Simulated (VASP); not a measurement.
# The band structure of LaPb₃

LaPb₃ (space group Pm3̄m, No. 221), with a = 5.033 Å. These bands were calculated in VASP with the r²SCAN functional (6 × 6 × 6 k-points). Zero is the Fermi level.

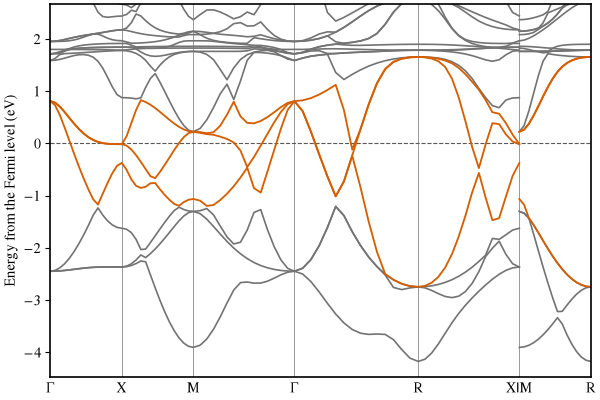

Three bands cross the Fermi level on these lines, so there is no gap. The lowest of them runs from −2.75 eV at R to 0.81 eV at Γ. Another, higher up, runs from −1.01 eV between Γ and R (about 33 % of the way from Γ) to 1.65 eV at R. The run leaves out spin–orbit coupling, which for Pb splits and shifts bands noticeably.

The run (VASP, SCF and bands, r2SCAN, LaPb3, 4 atoms, k-mesh 6×6×6, cutoff 400 eV) took 1.9 min on 4 MPI ranks of Intel Xeon 6975P-C (Granite Rapids), shared host.
